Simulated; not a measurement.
# CaF2 (Fluorite, Fm-3m): stress along the axis against strain, fitted and tested on a withheld row

System: CaF2 (Fluorite, Fm-3m), 2 F and 1 Ca in the cell. From the study “CaF2 (Fluorite, Fm-3m) under uniaxial strain along [001]”.

Method: DFT LDA, scalar-relativistic, plane waves, PAW; PAW set soft_1. Settings shared by all rows: cutoff 420 eV, 8×8×8 k-mesh. The PAW files were made for PBE; the program adapts parts of them to the functional of the run, but their partial waves stay those of PBE, an approximation that was not tested in this session. Only the zone centre was solved, so an instability at another wavevector cannot show here.

Stress is positive in compression; energies are extrapolated to zero smearing, and E0 is that at rest; the edges not held and the atoms are relaxed in each cell.

Computed values, one withheld:

| strain (%) | stress along the axis (GPa) |
| --- | --- |
| -4 | 6.64 |
| -3 | 4.91 |
| -2 | 3.22 |
| -1 | 1.59 |
| 0 | -0.01 |
| 1 | -1.56 |
| 2 | ? |
| 3 | -4.59 |
| 4 | -6.07 |

**Question.** What stress along the axis should the row at strain = 2 % hold? Fit a suitable law to the other rows.

**Law.** Hooke's law makes the stress proportional to the strain at first, and higher-order elasticity bends the line, so a cubic is fitted; stress is positive in compression. In symbols, σ = c0 + c1 x + c2 x² + c3 x³, x in %, with stress along the axis in GPa.

**Fit.** Least squares on 8 rows gives c0 = -0.0058797, c1 = -1.5745, c2 = 0.018229 and c3 = -9.0118e-4.

| strain (%) | computed | fit | computed − fit |
| --- | --- | --- | --- |
| -4 | 6.64 | 6.641 | -0.001 |
| -3 | 4.91 | 4.906 | 0.004 |
| -2 | 3.22 | 3.223 | -0.003 |
| -1 | 1.59 | 1.588 | 0.002 |
| 0 | -0.01 | -0.006 | -0.004 |
| 1 | -1.56 | -1.563 | 0.003 |
| 3 | -4.59 | -4.590 | 0.000 |
| 4 | -6.07 | -6.070 | 0.000 |

The slope at zero strain gives a Young’s modulus of −100 c1 = 157 GPa along [001].

**Prediction.** At strain = 2 % the law predicts -3.089 GPa. The computed value is -3.09 GPa, within one unit of its last digit of the prediction. The row lies between fitted rows, so this is an interpolation. The miss is of the size of the rounding of the printed values.

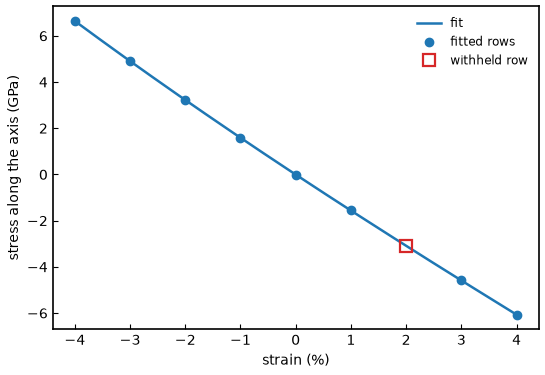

The rows, the fitted law and the withheld row.

Wall times in the study that this comes from, which may hold more runs than are used here (LDA, CaF2, 3 atoms, k-mesh 8×8×8, cutoff 420 eV), all on 4 threads of Intel Xeon at 2.50GHz (Skylake/Cascade Lake), shared host:

| run | runs | wall time |
| --- | --- | --- |
| cell relaxation | 10 | 3.1 to 11 s each |
| DFPT phonons | 9 | 21 to 73 s each |

[Hosts, paths, dates, database ids (printed as entryN), source tags and the programs' standing remarks are cut or masked in the printed files.]
